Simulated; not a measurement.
# The (100) face of CsCl-type SnSb (slab Sn3Sb2): surface electronic structure, part 2 of 4

How far below the vacuum do the levels of the (100) face of CsCl-type SnSb (slab Sn3Sb2) lie, and where along the normal do they sit? Spin–orbit coupling is left out of the bands unless a step names it.

DFT, LDA, plane-wave PAW, default files, scalar-relativistic.

So far. Step 2 (The crystal that the slab is cut from): At this lattice the functional leaves a pressure of 17.0 GPa, which widens the bands against the functional's own equilibrium. At the Fermi level the DOS is 0.96 states/eV a cell, and on the broadened curves Sb 5p holds 47 % of the total there.

## 3. Relaxing the atoms

System of this step: Sn3Sb2. The cell holds 5 atoms: 3 Sn and 2 Sb. Cell: a = 3.502 Å, b = 3.502 Å, c = 23.004 Å, α = 90.0°, β = 90.0°, γ = 90.0°. It derives from SnSb. How the cell was made: not stoichiometric; both faces alike. Regions: L1, 1 atom (1 Sn); L2, 1 atom (1 Sb); L3, 1 atom (1 Sn); rest, 2 atoms (1 Sb and 1 Sn). Vacuum lies along c.

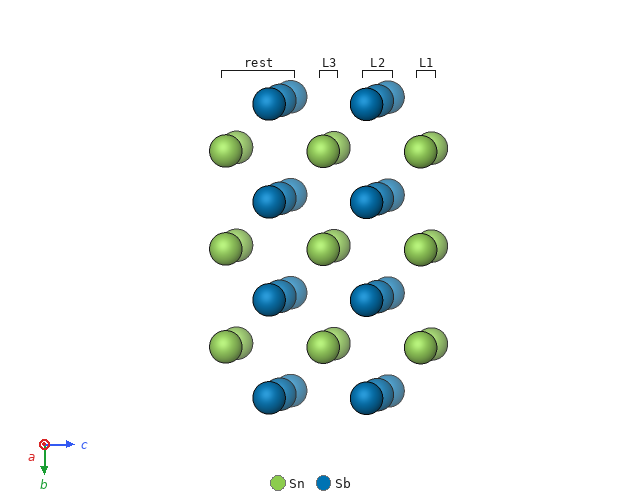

The cell of this step (tin green, antimony blue). 2×3×1 cells are drawn. Some periodic images of atoms are drawn too.

The cut or typed positions aren't at rest, and spectra shift with geometry, so the relaxation comes first. 1 atoms are held to stand for the bulk.

Contents of input.yaml:

```yaml
crystal:
  lattice:
    - [3.502, 0.0, 0.0]
    - [0.0, 3.502, 0.0]
    - [0.0, 0.0, 23.004]
  atoms:
    - { symbol: Sn, position: [0.5, 0.5, 0.652234394] }
    - { symbol: Sb, position: [1.0, 1.0, 0.576117197] }
    - { symbol: Sn, position: [0.5, 0.5, 0.5] }
    - { symbol: Sb, position: [1.0, 1.0, 0.423882803] }
    - { symbol: Sn, position: [0.5, 0.5, 0.347765606] }
kpoints:
  mp_grid: { grid: [8, 8, 1] }
scf:
  occupations: { method: fermi_dirac, width: 0.05 }
  n_extra_bands: 8
hamiltonian:
  xc: lda
  pseudopotentials: { kind: paw }
output:
  forces: true
  write_potential: true
  volumetric_format: []
relax:
  f_tol: 0.03
  max_steps: 45
  constraints: [{ sites: [2] }]
```

Launch:

```
> dft run input.yaml --threads 4 --pin off --max-ram 8192MiB --backend cpu --events-out ev --progress --plain --runs-dir out
```

Numbers of over 12 decimals in the logs are rounded to 6 here.

The program printed:

```text
[...]
Crystal: 5 atoms, lattice volume = 282.121 Å³
Basis set: ecut = 420 eV, 5497 PW (Γ)
Bands: 44, of which v1, the nominal top of the filled ones, is band 36 counted from 1 (35 counted from 0)
Symmetry: 16 space group operations
[...]
k-points: 15 of 64
[...]
SCF iter   1: F=—  HF=-30308.640521 eV  |F-HF|=—  |Δ(HF+E_count)|=         —  Δρ=4.66e-3  dr2=7.57e-2  ethr=1.77e-3  ⟨swp⟩=10.8  Hψ=3102  notcnv=0  defer=1
[...]
SCF iter   6: F=-30308.620896 eV  HF=-30308.620896 eV  |F-HF|=1.92e-8  |Δ(HF+E_count)|=   8.13e-8  Δρ=8.11e-6  dr2=1.52e-7  ethr=9.45e-9  ⟨swp⟩=10.5  Hψ=5802  notcnv=0
SCF 1 converged in 6 iterations: F = -30308.620896 eV  dr2 = 1.52e-7
[...]
relax step   1: F+E_penalty+E_count = -30308.62089646 eV  Δ(F+E_penalty+E_count) = +0.000e0 eV  max|allowed force component| = 8.005e-1 eV/Å  Δτ_max = 0.0000 Å  (6 SCF iters, dr2 threshold 2.25e-5 eV, accepted)
[...]
iter 1 solved again at ethr=1.72e-4 eV; its pass at ethr=3.10e-3 eV (dr2=1.24e-1 eV) is discarded
[...]
SCF iter   5: F=-30308.921693 eV  HF=-30308.921699 eV  |F-HF|=5.88e-6  |Δ(HF+E_count)|=   2.66e-5  Δρ=3.38e-5  dr2=7.35e-6  ethr=5.56e-8  ⟨swp⟩=13.6  Hψ=6725  notcnv=0
SCF 2 converged in 5 iterations: F = -30308.921693 eV  dr2 = 7.35e-6
relax step   2: F+E_penalty+E_count = -30308.92169344 eV  Δ(F+E_penalty+E_count) = -3.008e-1 eV  max|allowed force component| = 3.312e-1 eV/Å  Δτ_max = 0.1902 Å  (5 SCF iters, dr2 threshold 4.01e-5 eV, accepted)
SCF iter   1: F=—  HF=-30308.979212 eV  |F-HF|=—  |Δ(HF+E_count)|=         —  Δρ=1.97e-3  dr2=2.29e-2  ethr=4.69e-4  ⟨swp⟩=5.9  Hψ=1799  notcnv=0  defer=20
[...]
SCF iter   5: F=-30308.975546 eV  HF=-30308.975547 eV  |F-HF|=1.18e-7  |Δ(HF+E_count)|=   2.72e-6  Δρ=1.27e-5  dr2=4.89e-7  ethr=9.52e-9  ⟨swp⟩=12.7  Hψ=5758  notcnv=0
SCF 3 converged in 5 iterations: F = -30308.975546 eV  dr2 = 4.89e-7
  Residual-converged pass: ⟨swp⟩=1.0  Hψ=720  notcnv=0  max |occ|·‖R‖ = 7.1e-9 eV (tolerance 1.0e-8 eV)  dr2=4.89e-7  dr2_onsite=9.14e-8  max |Δocc| = 7.3e-11
relax step   3: F+E_penalty+E_count = -30308.97554647 eV  Δ(F+E_penalty+E_count) = -5.385e-2 eV  max|allowed force component| = 1.173e-1 eV/Å  Δτ_max = 0.1162 Å  (5 SCF iters, dr2 threshold 6.85e-6 eV, accepted)
[...]
relax step   4: F+E_penalty+E_count = -30308.97971502 eV  Δ(F+E_penalty+E_count) = -4.169e-3 eV  max|allowed force component| = 1.473e-2 eV/Å  Δτ_max = 0.0450 Å  (4 SCF iters, dr2 threshold 1.73e-6 eV, accepted)
[...]
SCF iter   3: F=-30308.979716 eV  HF=-30308.979716 eV  |F-HF|=5.58e-9  |Δ(HF+E_count)|=   1.05e-7  Δρ=2.55e-6  dr2=2.78e-8  ethr=1.39e-10  ⟨swp⟩=8.7  Hψ=4922  notcnv=0
SCF 5 converged in 3 iterations: F = -30308.979716 eV  dr2 = 2.78e-8
relax step   5: F+E_penalty+E_count = -30308.97971570 eV  Δ(F+E_penalty+E_count) = -6.829e-7 eV  max|allowed force component| = 1.493e-2 eV/Å  Δτ_max = 0.0000 Å  (3 SCF iters, accepted)
NSCF: frozen V_eff on 15 k-points
the band table was solved once a step of the walk had ended and its energy, with any forces and stress, was formed, with the checks that follow a solve (3257 applications of the Hamiltonian). They found nothing against the state; the energy, forces and stress were not computed again (output.eigenvalues in the input reference)
WARN: The output density's exchange-correlation potential varies sharply where the density is thin. Do not read a vacuum level from v_tot or v_xc, or from such a field of the output density. On a cell that repeats whose density bears no net charge and no dipole along the vacuum's axis use v_es (v_loc + v_h of the components); under efield.dipole_correction with no amplitude use v_es + v_field, which holds any externa [...]
SCF converged after 3 iterations
Free energy (F): -30308.979716 eV
[...]
Internal energy: -30308.957296 eV  (E = F + TS)
E sigma→0 (E₀):  -30308.968506 eV
Entropy (-TS):   -0.022419 eV (-4.484 meV/atom)
Fermi energy:    3.056737 eV
[...]
--- Forces (eV/Å), atoms counted from 1 ---
  atom   1  Sn     0.00000000     0.00000000    -0.01492553
  atom   2  Sb     0.00000000     0.00000000     0.01134565
  atom   3  Sn     0.00000000     0.00000000     0.00000000
  atom   4  Sb     0.00000000     0.00000000    -0.01134565
  atom   5  Sn     0.00000000     0.00000000     0.01492553
  max |Σ_I F_I| component: 0.00e0 eV/Å
--- Band table (eV; the first three rows and the last of 15) ---
  k-point 0: bands = [... 32 lower, 2.6513, 2.7651, 3.3822, 3.3822, 4.2950, 6.1891, 6.1891, 6.1899, ... 4 higher]
  k-point 1: bands = [... 32 lower, 1.6734, 2.8585, 3.2766, 3.5681, 4.2974, 5.3474, 6.0194, 6.3610, ... 4 higher]
  k-point 2: bands = [... 32 lower, 1.3511, 1.6531, 3.4629, 3.8029, 4.0995, 4.4589, 6.0608, 6.1628, ... 4 higher]
  k-point 14: bands = [... 32 lower, -1.2795, -1.2795, 1.2036, 1.2036, 1.3901, 2.4042, 2.8340, 3.2929, ... 4 higher]
--- Relaxed structure (5 steps of the walk, 5 accepted, 0 SCFs on fresh bases) ---
  F+E_penalty+E_count = -30308.97971570 eV   max|allowed force component| = 1.493e-2 eV/Å
  atoms:
    - { symbol: Sn, position: [0.5, 0.5, 0.667487] }
    - { symbol: Sb, position: [1.0, 1.0, 0.588226] }
    - { symbol: Sn, position: [0.5, 0.5, 0.5] }
    - { symbol: Sb, position: [1.0, 1.0, 0.411774] }
    - { symbol: Sn, position: [0.5, 0.5, 0.332513] }
```

Elapsed: 17 s, on 4 threads of Arm Neoverse N1, shared host; peak memory 0.72 GiB.

The steps of the relaxation:

```csv
step,energy less that of the first step (eV),largest force component (eV/Å)
1,0.0000,0.8005
2,-0.3008,0.3312
3,-0.3547,0.1173
4,-0.3588,0.0147
5,-0.3588,0.0149
```

Forces are held to the 16 operations that the run works with; a distortion that breaks them can't arise in this run.

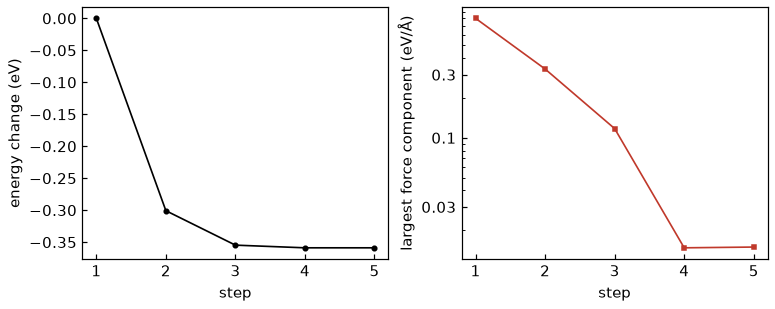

Energy and largest force along the relaxation.

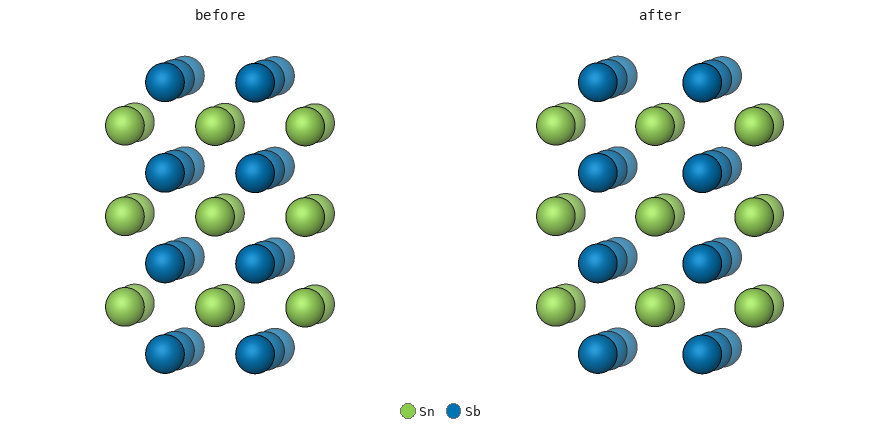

Before and after, at one scale.

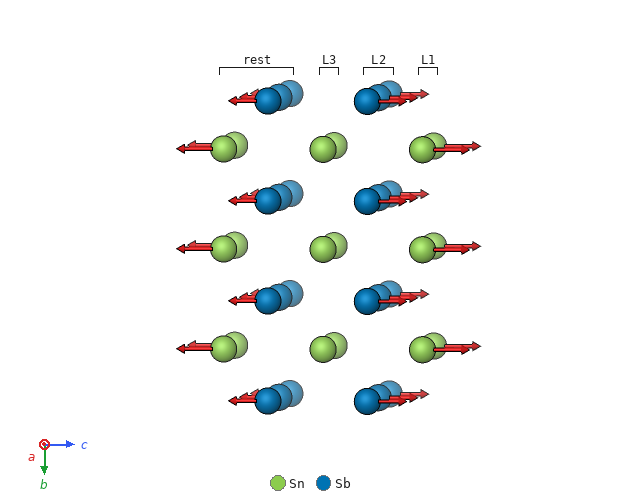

Displacements in the relaxation, exaggerated; the longest in the cell stands for 0.35 Å. 2×3×1 cells are drawn. Some periodic images of atoms are drawn too.

The atoms that moved most (Å):

```csv
atom,dx,dy,dz,length
Sn1,0.000,0.000,0.351,0.351
Sn5,0.000,0.000,-0.351,0.351
Sb2,0.000,0.000,0.279,0.279
Sb4,0.000,0.000,-0.279,0.279
```

Final coordinates:

```xyz
5
Lattice="3.5020 0.0000 0.0000 0.0000 3.5020 0.0000 0.0000 0.0000 23.0040" Properties=species:S:1:pos:R:3
Sn    1.7510    1.7510   15.3549
Sb    3.5020    3.5020   13.5316
Sn    1.7510    1.7510   11.5020
Sb    3.5020    3.5020    9.4724
Sn    1.7510    1.7510    7.6491
```

Numbers from this step:

| Property | Result |
| --- | --- |
| free energy | -30308.9797 eV |
| energy at zero smearing | -30308.9685 eV |
| smearing term TS | 0.02242 eV |
| Fermi energy | 3.057 eV |
| symmetry operations | 16 |
| work function, upper face | 4.201 eV |
| work function, lower face | 4.201 eV |

The relaxation ends 72 meV an atom lower, with a largest force component of 0.015 eV/Å on the free atoms.

[end of part 2 of 4]

[Logs are printed without paths, hosts, clocks, repeated set-up lines and the standing remarks that a program may print on its own settings, such as how far it seeks lower states.]

[Hosts, paths, dates, database ids (printed as entryN), source tags and the programs' standing remarks are cut or masked in the printed files.]

[Maps of the electrostatic potential energy from the program leave out the sawtooth potential of an applied field or a dipole correction, so their vacuum need not be flat; work functions include it.]
